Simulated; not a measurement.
# SiPO (quartet): SPW92, PBE, r2SCAN, PBE0, B3LYP over vertical spin and charge gaps and displaced geometries, cc-pVDZ, part 2 of 3

Gaussian basis; cc-pVDZ, all electrons in the functionals. The steps go on from the part before.

**17. r2SCAN, charge 1, quintet**

File in.yaml:

```yaml
crystal:
  periodic: [false, false, false]
  atoms:
    - {symbol: O, position_ang: [0.000000, -0.621986, 1.603231]}
    - {symbol: P, position_ang: [0.000000, 0.473546, 0.601473]}
    - {symbol: Si, position_ang: [0.000000, -0.167920, -1.576637]}
basis:
  gaussian: {orbitals: cc-pVDZ}
total_charge: 1
magnetization: {spin_polarized: true, initial_magnetization: 4}
hamiltonian: {xc: {name: r2SCAN}}
output: {forces: true}
```

Launch:

```console
$ dft run in.yaml --threads 1 --pin off --events-out ev --progress --plain --max-ram 2393MiB
```

Output:

```text
Functional definition: r2SCAN
  name "r2SCAN"
  cite "Furness, Kaplan, Ning, Perdew & Sun, J. Phys. Chem. Lett. 11, 8208 (2020) doi:10.1021/acs.jpclett.0c02405"
  cite "Furness, Kaplan, Ning, Perdew & Sun, J. Phys. Chem. Lett. 11, 9248 (2020) doi:10.1021/acs.jpclett.0c03077"
  parent r2scan
  parameter k0 = 0.174
  parameter k1 = 0.065
  parameter a1 = 4.9479
  exchange = r2scan_x(k0 = k0, k1 = k1, a1 = a1)
  correlation = r2scan_c
505 factors; integrals over basis functions are off by at most 8.7e-4 eV
mean field evaluation 1: about -19172.1683 eV, gradient 7.1e1 eV
mean field evaluation 2: about -18861.0510 eV, gradient 1.7e2 eV
mean field evaluation 4: about -19181.2391 eV, gradient 3.8e1 eV
mean field evaluation 8: about -19197.0980 eV, gradient 5.3e-1 eV
mean field evaluation 16: about -19197.1003 eV, gradient 4.6e-4 eV
mean field evaluation 32: about -19196.2252 eV, gradient 2.0e0 eV
mean field -19197.10029088 eV, -705.4804234281 hartree, gradient 4.1e-5 eV, S^2 6.009532; 3 other end points of the search recorded, 0 dependent functions left out
the calculation of the forces begins
reference -19197.10029986 eV, -705.4804237578 hartree; 20, 16 occupied and 30, 34 virtual orbitals, 505 factors
Total energy: -19197.10029986 eV, -705.4804237578 hartree
Atom 0 at     0.000000    -0.621986     1.603231 Å, force     0.000000    -1.970277     1.729392 eV/Å
Atom 1 at     0.000000     0.473546     0.601473 Å, force    -0.000000     1.681625    -2.832881 eV/Å
Atom 2 at     0.000000    -0.167920    -1.576637 Å, force     0.000000     0.288652     1.103489 eV/Å
Dipole moment:     0.000000     0.205692    -0.829383 e Å
```

Run time: 9 s. Hardware: 1 thread of Arm Neoverse V1, shared host.

From the report: ⟨S²⟩ of the determinant 6.010 (pure quintet: 6.00).

From charge 0, quartet: +252.6 kcal/mol.

**18. r2SCAN, displaced geometry v1**

File in.yaml:

```yaml
crystal:
  periodic: [false, false, false]
  atoms:
    - {symbol: O, position_ang: [-0.017292, -0.631477, 1.627952]}
    - {symbol: P, position_ang: [-0.018125, 0.447913, 0.615041]}
    - {symbol: Si, position_ang: [0.029839, -0.134243, -1.605682]}
basis:
  gaussian: {orbitals: cc-pVDZ}
magnetization: {spin_polarized: true, initial_magnetization: 3}
hamiltonian: {xc: {name: r2SCAN}}
```

The command is unchanged.

Output (excerpt; [...] marks lines left out):

```text
Functional definition: r2SCAN
  name "r2SCAN"
  cite "Furness, Kaplan, Ning, Perdew & Sun, J. Phys. Chem. Lett. 11, 8208 (2020) doi:10.1021/acs.jpclett.0c02405"
  cite "Furness, Kaplan, Ning, Perdew & Sun, J. Phys. Chem. Lett. 11, 9248 (2020) doi:10.1021/acs.jpclett.0c03077"
  parent r2scan
[...]
506 factors; integrals over basis functions are off by at most 9.1e-4 eV
[...]
mean field -19208.04121288 eV, -705.8824948953 hartree, gradient 1.3e-5 eV, S^2 3.758073; 3 other end points of the search recorded, 0 dependent functions left out
reference -19208.04122131 eV, -705.8824952052 hartree; 20, 17 occupied and 30, 33 virtual orbitals, 506 factors
Total energy: -19208.04122131 eV, -705.8824952052 hartree
```

It took 7.5 s on 1 thread of Arm Neoverse V1, shared host.

From the report: ⟨S²⟩ of the determinant 3.758 (pure quartet: 3.75).

From charge 0, quartet: +0.3 kcal/mol.

**19. r2SCAN, displaced geometry v2**

File in.yaml:

```yaml
crystal:
  periodic: [false, false, false]
  atoms:
    - {symbol: O, position_ang: [0.101060, -0.616442, 1.597170]}
    - {symbol: P, position_ang: [-0.063814, 0.487464, 0.607005]}
    - {symbol: Si, position_ang: [0.012806, -0.186426, -1.579285]}
basis:
  gaussian: {orbitals: cc-pVDZ}
magnetization: {spin_polarized: true, initial_magnetization: 3}
hamiltonian: {xc: {name: r2SCAN}}
```

Launched as before.

Output (excerpt; [...] marks lines left out):

```text
Functional definition: r2SCAN
  name "r2SCAN"
  cite "Furness, Kaplan, Ning, Perdew & Sun, J. Phys. Chem. Lett. 11, 8208 (2020) doi:10.1021/acs.jpclett.0c02405"
  cite "Furness, Kaplan, Ning, Perdew & Sun, J. Phys. Chem. Lett. 11, 9248 (2020) doi:10.1021/acs.jpclett.0c03077"
  parent r2scan
[...]
506 factors; integrals over basis functions are off by at most 8.6e-4 eV
[...]
mean field -19208.07543722 eV, -705.8837526165 hartree, gradient 1.5e-5 eV, S^2 3.758657; 3 other end points of the search recorded, 0 dependent functions left out
reference -19208.07544567 eV, -705.8837529271 hartree; 20, 17 occupied and 30, 33 virtual orbitals, 506 factors
Total energy: -19208.07544567 eV, -705.8837529271 hartree
```

Wall time 8 s (1 thread of Arm Neoverse V1, shared host).

From the report: ⟨S²⟩ of the determinant 3.759 (pure quartet: 3.75).

From charge 0, quartet: -0.5 kcal/mol.

**20. PBE0, charge 0, quartet**

File in.yaml:

```yaml
crystal:
  periodic: [false, false, false]
  atoms:
    - {symbol: O, position_ang: [0.000000, -0.621986, 1.603231]}
    - {symbol: P, position_ang: [0.000000, 0.473546, 0.601473]}
    - {symbol: Si, position_ang: [0.000000, -0.167920, -1.576637]}
basis:
  gaussian: {orbitals: cc-pVDZ}
magnetization: {spin_polarized: true, initial_magnetization: 3}
hamiltonian: {xc: {name: PBE0}}
output: {forces: true, orbitals: {seedname: orbitals}}
```

The command is unchanged.

Output:

```text
Functional definition: PBE0
  name "PBE0"
  cite "Adamo & Barone, J. Chem. Phys. 110, 6158 (1999) doi:10.1063/1.478522"
  cite "Perdew, Burke & Ernzerhof, Phys. Rev. Lett. 77, 3865 (1996) doi:10.1103/PhysRevLett.77.3865"
  parent pbe
  parameter a = 0.25
  parameter kappa = 0.804
  parameter beta = 0.06672455060314922
  exchange = (1 - a)*pbe_x(kappa = kappa, mu = beta*pi^2/3) + a*exact_x
  correlation = pbe_c(beta = beta)
506 factors; integrals over basis functions are off by at most 8.6e-4 eV
mean field evaluation 1: about -19196.1737 eV, gradient 3.5e1 eV
mean field evaluation 2: about -19117.3477 eV, gradient 1.2e2 eV
mean field evaluation 4: about -19200.8985 eV, gradient 6.6e0 eV
mean field evaluation 8: about -19201.3727 eV, gradient 3.9e-1 eV
mean field evaluation 16: about -19201.3741 eV, gradient 3.6e-4 eV
mean field -19201.37407639 eV, -705.6374821487 hartree, gradient 3.8e-5 eV, S^2 3.759792; 2 other end points of the search recorded, 0 dependent functions left out
the calculation of the forces begins
reference -19201.37409738 eV, -705.6374829200 hartree; 20, 17 occupied and 30, 33 virtual orbitals, 506 factors
Total energy: -19201.37409738 eV, -705.6374829200 hartree
Atom 0 at     0.000000    -0.621986     1.603231 Å, force     0.000000    -1.545838     1.349409 eV/Å
Atom 1 at     0.000000     0.473546     0.601473 Å, force    -0.000000     1.646965    -1.115517 eV/Å
Atom 2 at     0.000000    -0.167920    -1.576637 Å, force     0.000000    -0.101127    -0.233892 eV/Å
Dipole moment:    -0.000000     0.270502    -0.249553 e Å
```

Wall time 3.2 s (1 thread of Arm Neoverse V1, shared host).

From the report: ⟨S²⟩ of the determinant 3.760 (pure quartet: 3.75).

**21. PBE0, charge 0, doublet**

in.yaml: that of step 20 with these lines changed.

```diff
@@ -8,3 +8,3 @@
   gaussian: {orbitals: cc-pVDZ}
-magnetization: {spin_polarized: true, initial_magnetization: 3}
+magnetization: {spin_polarized: true, initial_magnetization: 1}
 hamiltonian: {xc: {name: PBE0}}
```

The command is unchanged.

Output:

```text
Functional definition: PBE0
  name "PBE0"
  cite "Adamo & Barone, J. Chem. Phys. 110, 6158 (1999) doi:10.1063/1.478522"
  cite "Perdew, Burke & Ernzerhof, Phys. Rev. Lett. 77, 3865 (1996) doi:10.1103/PhysRevLett.77.3865"
  parent pbe
  parameter a = 0.25
  parameter kappa = 0.804
  parameter beta = 0.06672455060314922
  exchange = (1 - a)*pbe_x(kappa = kappa, mu = beta*pi^2/3) + a*exact_x
  correlation = pbe_c(beta = beta)
505 factors; integrals over basis functions are off by at most 8.7e-4 eV
mean field evaluation 1: about -19194.0474 eV, gradient 3.9e1 eV
mean field evaluation 2: about -19026.0360 eV, gradient 1.4e2 eV
mean field evaluation 4: about -19200.0939 eV, gradient 1.0e1 eV
mean field evaluation 8: about -19201.1619 eV, gradient 4.5e-1 eV
mean field evaluation 16: about -19201.3049 eV, gradient 9.1e-2 eV
mean field evaluation 32: about -19200.9114 eV, gradient 4.6e0 eV
mean field evaluation 64: about -19201.1616 eV, gradient 1.2e-4 eV
mean field evaluation 96: about -19201.0285 eV, gradient 7.0e-1 eV
mean field evaluation 128: about -19201.1643 eV, gradient 5.5e-1 eV
mean field -19201.30751262 eV, -705.6350359752 hartree, gradient 6.2e-6 eV, S^2 1.398562; 11 other end points of the search recorded, 0 dependent functions left out
the calculation of the forces begins
reference -19201.30753316 eV, -705.6350367300 hartree; 19, 18 occupied and 31, 32 virtual orbitals, 505 factors
Total energy: -19201.30753316 eV, -705.6350367300 hartree
Atom 0 at     0.000000    -0.621986     1.603231 Å, force     0.000000    -1.484574     1.822430 eV/Å
Atom 1 at     0.000000     0.473546     0.601473 Å, force    -0.000000     1.251820    -1.818716 eV/Å
Atom 2 at     0.000000    -0.167920    -1.576637 Å, force     0.000000     0.232754    -0.003714 eV/Å
Dipole moment:    -0.000000     0.201564    -0.366115 e Å
```

It took 17 s on 1 thread of Arm Neoverse V1, shared host.

From the report: ⟨S²⟩ of the determinant 1.399 (pure doublet: 0.75). The determinant of PBE0 (⟨S²⟩ 1.40) is far from a pure spin state, so its energy mixes those of several spin states; that is harmless only where they are near-degenerate.

From charge 0, quartet: +1.5 kcal/mol.

**22. PBE0, charge 0, sextet**

in.yaml: that of step 21 with these lines changed.

```diff
@@ -8,4 +8,4 @@
   gaussian: {orbitals: cc-pVDZ}
-magnetization: {spin_polarized: true, initial_magnetization: 1}
+magnetization: {spin_polarized: true, initial_magnetization: 5}
 hamiltonian: {xc: {name: PBE0}}
-output: {forces: true, orbitals: {seedname: orbitals}}
+output: {orbitals: {seedname: orbitals}}
```

Same command.

Output (excerpt; [...] marks lines left out):

```text
Functional definition: PBE0
  name "PBE0"
  cite "Adamo & Barone, J. Chem. Phys. 110, 6158 (1999) doi:10.1063/1.478522"
  cite "Perdew, Burke & Ernzerhof, Phys. Rev. Lett. 77, 3865 (1996) doi:10.1103/PhysRevLett.77.3865"
  parent pbe
[...]
506 factors; integrals over basis functions are off by at most 8.6e-4 eV
[...]
mean field -19197.43102932 eV, -705.4925778415 hartree, gradient 6.9e-5 eV, S^2 8.759111; 1 other end points of the search recorded, 0 dependent functions left out
reference -19197.43104992 eV, -705.4925785984 hartree; 21, 16 occupied and 29, 34 virtual orbitals, 506 factors
Total energy: -19197.43104992 eV, -705.4925785984 hartree
```

Run time: 2.9 s. Hardware: 1 thread of Arm Neoverse V1, shared host.

From the report: ⟨S²⟩ of the determinant 8.759 (pure sextet: 8.75).

From charge 0, quartet: +90.9 kcal/mol.

The fields below are evaluated on a grid from the run's orbitals.

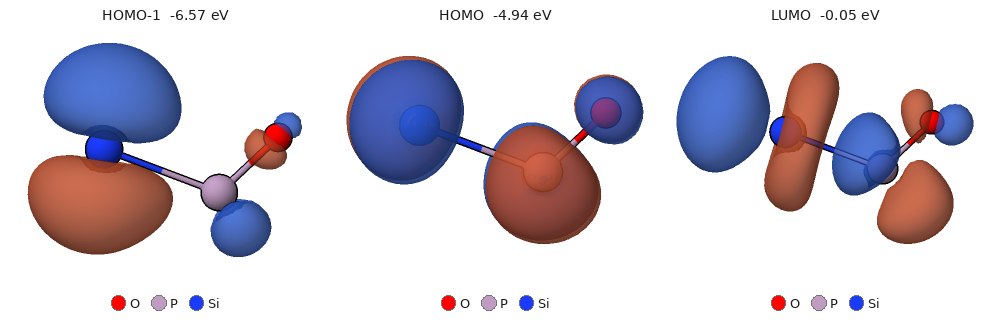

Frontier orbitals at PBE0/cc-pVDZ (alpha spin); each surface holds 70 % of the orbital's density, blue and red mark the sign.

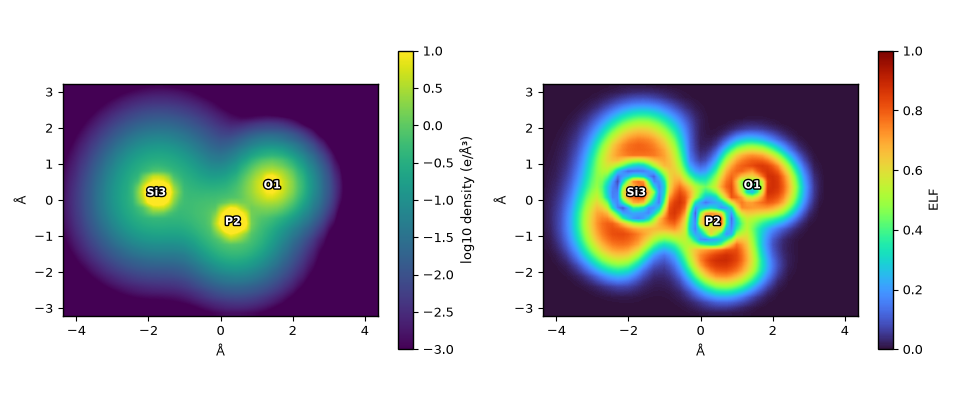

Density (left) and ELF (right) in a plane through or near 3 of the atoms.

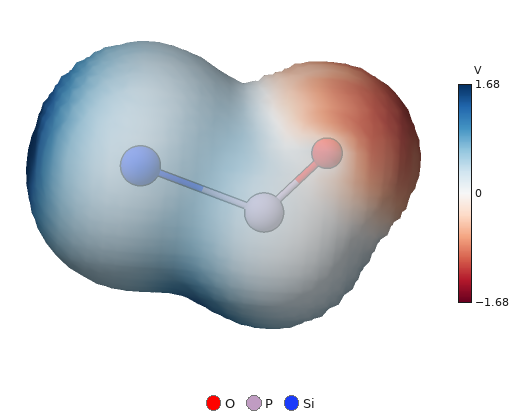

The potential that a unit positive charge feels on the 0.002 e/bohr³ surface, from -1.10 V near O1 to 1.68 V near Si3.

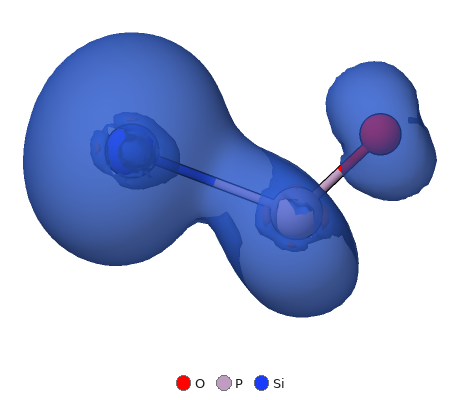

Spin density at ±0.07 e/Å³ (alpha excess blue, beta excess red).

**23. PBE0, charge 1, triplet**

in.yaml: that of step 22 with these lines changed.

```diff
@@ -8,3 +8,4 @@
   gaussian: {orbitals: cc-pVDZ}
-magnetization: {spin_polarized: true, initial_magnetization: 5}
+total_charge: 1
+magnetization: {spin_polarized: true, initial_magnetization: 2}
 hamiltonian: {xc: {name: PBE0}}
```

Same command.

Output (excerpt; [...] marks lines left out):

```text
Functional definition: PBE0
  name "PBE0"
  cite "Adamo & Barone, J. Chem. Phys. 110, 6158 (1999) doi:10.1063/1.478522"
  cite "Perdew, Burke & Ernzerhof, Phys. Rev. Lett. 77, 3865 (1996) doi:10.1103/PhysRevLett.77.3865"
  parent pbe
[...]
505 factors; integrals over basis functions are off by at most 8.7e-4 eV
[...]
mean field -19193.22428205 eV, -705.3379827307 hartree, gradient 2.4e-5 eV, S^2 2.020208; 3 other end points of the search recorded, 0 dependent functions left out
reference -19193.22430171 eV, -705.3379834531 hartree; 19, 17 occupied and 31, 33 virtual orbitals, 505 factors
Total energy: -19193.22430171 eV, -705.3379834531 hartree
```

Wall time 3.6 s (1 thread of Arm Neoverse V1, shared host).

From the report: ⟨S²⟩ of the determinant 2.020 (pure triplet: 2.00).

From charge 0, quartet: +187.9 kcal/mol.

**24. PBE0, charge 1, quintet**

in.yaml: that of step 23 with these lines changed.

```diff
@@ -9,4 +9,4 @@
 total_charge: 1
-magnetization: {spin_polarized: true, initial_magnetization: 2}
+magnetization: {spin_polarized: true, initial_magnetization: 4}
 hamiltonian: {xc: {name: PBE0}}
-output: {orbitals: {seedname: orbitals}}
+output: {forces: true, orbitals: {seedname: orbitals}}
```

Launched as before.

Output:

```text
Functional definition: PBE0
  name "PBE0"
  cite "Adamo & Barone, J. Chem. Phys. 110, 6158 (1999) doi:10.1063/1.478522"
  cite "Perdew, Burke & Ernzerhof, Phys. Rev. Lett. 77, 3865 (1996) doi:10.1103/PhysRevLett.77.3865"
  parent pbe
  parameter a = 0.25
  parameter kappa = 0.804
  parameter beta = 0.06672455060314922
  exchange = (1 - a)*pbe_x(kappa = kappa, mu = beta*pi^2/3) + a*exact_x
  correlation = pbe_c(beta = beta)
505 factors; integrals over basis functions are off by at most 8.7e-4 eV
mean field evaluation 1: about -19167.8102 eV, gradient 6.7e1 eV
mean field evaluation 2: about -18893.8544 eV, gradient 1.6e2 eV
mean field evaluation 4: about -19184.7012 eV, gradient 2.5e1 eV
mean field evaluation 8: about -19190.0989 eV, gradient 4.4e-1 eV
mean field evaluation 16: about -19190.2279 eV, gradient 4.5e-3 eV
mean field -19190.22787635 eV, -705.2278668522 hartree, gradient 7.6e-5 eV, S^2 6.009920; 2 other end points of the search recorded, 0 dependent functions left out
the calculation of the forces begins
reference -19190.22789801 eV, -705.2278676484 hartree; 20, 16 occupied and 30, 34 virtual orbitals, 505 factors
Total energy: -19190.22789801 eV, -705.2278676484 hartree
Atom 0 at     0.000000    -0.621986     1.603231 Å, force     0.000000    -2.164245     1.792903 eV/Å
Atom 1 at     0.000000     0.473546     0.601473 Å, force    -0.000000     1.873684    -3.097329 eV/Å
Atom 2 at     0.000000    -0.167920    -1.576637 Å, force    -0.000000     0.290561     1.304426 eV/Å
Dipole moment:     0.000000     0.194450    -0.831780 e Å
```

It took 3.2 s on 1 thread of Arm Neoverse V1, shared host.

From the report: ⟨S²⟩ of the determinant 6.010 (pure quintet: 6.00).

From charge 0, quartet: +257.0 kcal/mol.

Orbitals, density, ELF and potential are computed afterwards from the orbital file.

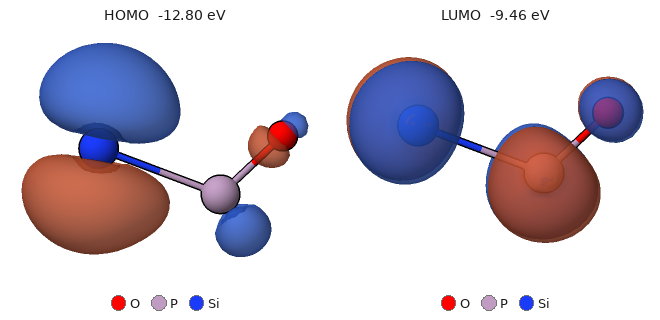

Frontier orbitals at PBE0/cc-pVDZ (alpha spin); each surface holds 70 % of the orbital's density, blue and red mark the sign.

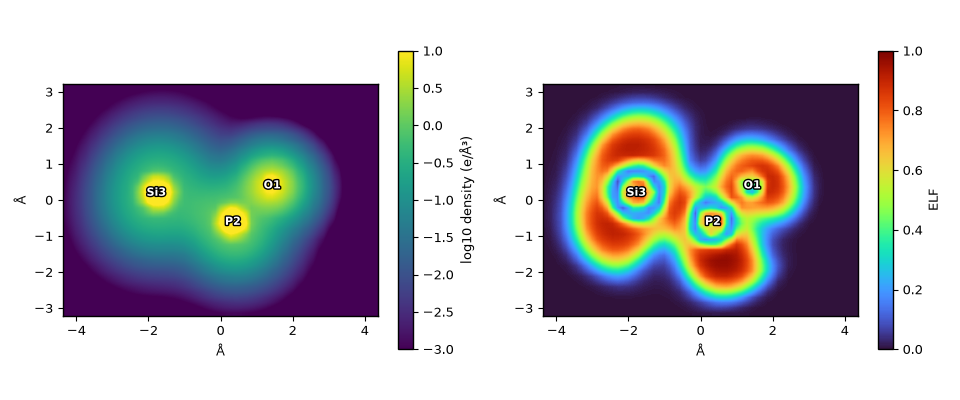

Density (left) and ELF (right) in a plane through or near 3 of the atoms.

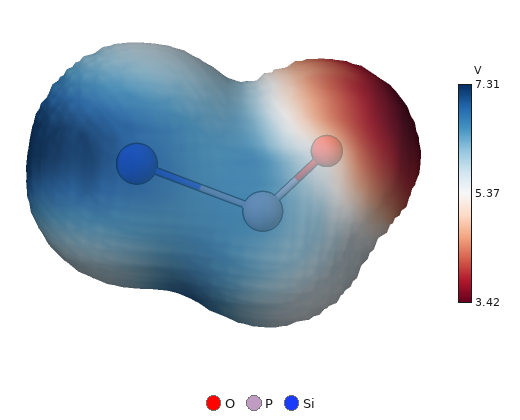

The potential that a unit positive charge feels on the 0.002 e/bohr³ surface, from 3.42 V near O1 to 7.31 V near Si3.

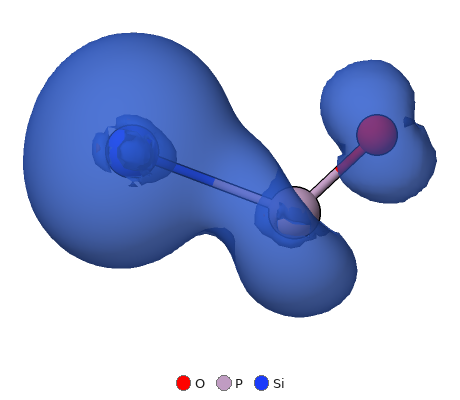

Spin density at ±0.06 e/Å³ (alpha excess blue, beta excess red).

**25. PBE0, displaced geometry v1**

File in.yaml:

```yaml
crystal:
  periodic: [false, false, false]
  atoms:
    - {symbol: O, position_ang: [-0.017292, -0.631477, 1.627952]}
    - {symbol: P, position_ang: [-0.018125, 0.447913, 0.615041]}
    - {symbol: Si, position_ang: [0.029839, -0.134243, -1.605682]}
basis:
  gaussian: {orbitals: cc-pVDZ}
magnetization: {spin_polarized: true, initial_magnetization: 3}
hamiltonian: {xc: {name: PBE0}}
output: {orbitals: {seedname: orbitals}}
```

Launched as before.

Output (excerpt; [...] marks lines left out):

```text
Functional definition: PBE0
  name "PBE0"
  cite "Adamo & Barone, J. Chem. Phys. 110, 6158 (1999) doi:10.1063/1.478522"
  cite "Perdew, Burke & Ernzerhof, Phys. Rev. Lett. 77, 3865 (1996) doi:10.1103/PhysRevLett.77.3865"
  parent pbe
[...]
506 factors; integrals over basis functions are off by at most 9.1e-4 eV
[...]
mean field -19201.36288003 eV, -705.6370706899 hartree, gradient 3.8e-5 eV, S^2 3.759317; 0 other end points of the search recorded, 0 dependent functions left out
reference -19201.36290103 eV, -705.6370714618 hartree; 20, 17 occupied and 30, 33 virtual orbitals, 506 factors
Total energy: -19201.36290103 eV, -705.6370714618 hartree
```

Wall time 2.8 s (1 thread of Arm Neoverse V1, shared host).

From the report: ⟨S²⟩ of the determinant 3.759 (pure quartet: 3.75).

From charge 0, quartet: +0.3 kcal/mol.

**26. PBE0, displaced geometry v2**

File in.yaml:

```yaml
crystal:
  periodic: [false, false, false]
  atoms:
    - {symbol: O, position_ang: [0.101060, -0.616442, 1.597170]}
    - {symbol: P, position_ang: [-0.063814, 0.487464, 0.607005]}
    - {symbol: Si, position_ang: [0.012806, -0.186426, -1.579285]}
basis:
  gaussian: {orbitals: cc-pVDZ}
magnetization: {spin_polarized: true, initial_magnetization: 3}
hamiltonian: {xc: {name: PBE0}}
output: {orbitals: {seedname: orbitals}}
```

Same command.

Output (excerpt; [...] marks lines left out):

```text
Functional definition: PBE0
  name "PBE0"
  cite "Adamo & Barone, J. Chem. Phys. 110, 6158 (1999) doi:10.1063/1.478522"
  cite "Perdew, Burke & Ernzerhof, Phys. Rev. Lett. 77, 3865 (1996) doi:10.1103/PhysRevLett.77.3865"
  parent pbe
[...]
506 factors; integrals over basis functions are off by at most 8.6e-4 eV
[...]
mean field -19201.39172733 eV, -705.6381308085 hartree, gradient 3.4e-5 eV, S^2 3.760165; 0 other end points of the search recorded, 0 dependent functions left out
reference -19201.39174834 eV, -705.6381315808 hartree; 20, 17 occupied and 30, 33 virtual orbitals, 506 factors
Total energy: -19201.39174834 eV, -705.6381315808 hartree
```

It took 2.6 s on 1 thread of Arm Neoverse V1, shared host.

From the report: ⟨S²⟩ of the determinant 3.760 (pure quartet: 3.75).

From charge 0, quartet: -0.4 kcal/mol.

**27. B3LYP, charge 0, quartet**

File in.yaml:

```yaml
crystal:
  periodic: [false, false, false]
  atoms:
    - {symbol: O, position_ang: [0.000000, -0.621986, 1.603231]}
    - {symbol: P, position_ang: [0.000000, 0.473546, 0.601473]}
    - {symbol: Si, position_ang: [0.000000, -0.167920, -1.576637]}
basis:
  gaussian: {orbitals: cc-pVDZ}
magnetization: {spin_polarized: true, initial_magnetization: 3}
hamiltonian: {xc: {name: B3LYP}}
```

The command is unchanged.

Output (excerpt; [...] marks lines left out):

```text
Functional definition: B3LYP
  name "B3LYP"
  cite "Stephens, Devlin, Chabalowski & Frisch, J. Phys. Chem. 98, 11623 (1994) doi:10.1021/j100096a001"
  cite "Becke, Phys. Rev. A 38, 3098 (1988) doi:10.1103/PhysRevA.38.3098"
  cite "Lee, Yang & Parr, Phys. Rev. B 37, 785 (1988) doi:10.1103/PhysRevB.37.785"
  cite "Vosko, Wilk & Nusair, Can. J. Phys. 58, 1200 (1980) doi:10.1139/p80-159"
[...]
506 factors; integrals over basis functions are off by at most 8.6e-4 eV
[...]
mean field -19211.22257234 eV, -705.9994076990 hartree, gradient 6.3e-5 eV, S^2 3.757951; 0 other end points of the search recorded, 0 dependent functions left out
reference -19211.22276084 eV, -705.9994146263 hartree; 20, 17 occupied and 30, 33 virtual orbitals, 506 factors
Total energy: -19211.22276084 eV, -705.9994146263 hartree
```

It took 2.3 s on 1 thread of Arm Neoverse V1, shared host.

From the report: ⟨S²⟩ of the determinant 3.758 (pure quartet: 3.75).

**28. B3LYP, charge 0, doublet**

in.yaml: that of step 27 with these lines changed.

```diff
@@ -8,3 +8,3 @@
   gaussian: {orbitals: cc-pVDZ}
-magnetization: {spin_polarized: true, initial_magnetization: 3}
+magnetization: {spin_polarized: true, initial_magnetization: 1}
 hamiltonian: {xc: {name: B3LYP}}
```

Same command.

Output (excerpt; [...] marks lines left out):

```text
Functional definition: B3LYP
  name "B3LYP"
  cite "Stephens, Devlin, Chabalowski & Frisch, J. Phys. Chem. 98, 11623 (1994) doi:10.1021/j100096a001"
  cite "Becke, Phys. Rev. A 38, 3098 (1988) doi:10.1103/PhysRevA.38.3098"
  cite "Lee, Yang & Parr, Phys. Rev. B 37, 785 (1988) doi:10.1103/PhysRevB.37.785"
  cite "Vosko, Wilk & Nusair, Can. J. Phys. 58, 1200 (1980) doi:10.1139/p80-159"
[...]
505 factors; integrals over basis functions are off by at most 8.7e-4 eV
[...]
mean field -19211.21303896 eV, -705.9990573540 hartree, gradient 7.0e-6 eV, S^2 1.292321; 15 other end points of the search recorded, 0 dependent functions left out
reference -19211.21322832 eV, -705.9990643129 hartree; 19, 18 occupied and 31, 32 virtual orbitals, 505 factors
Total energy: -19211.21322832 eV, -705.9990643129 hartree
```

Run time: 17 s. Hardware: 1 thread of Arm Neoverse V1, shared host.

From the report: ⟨S²⟩ of the determinant 1.292 (pure doublet: 0.75). The determinant of B3LYP (⟨S²⟩ 1.29) is far from a pure spin state, so its energy mixes those of several spin states; that is harmless only where they are near-degenerate.

From charge 0, quartet: +0.2 kcal/mol.

(Part 2 of 3 ends here.)
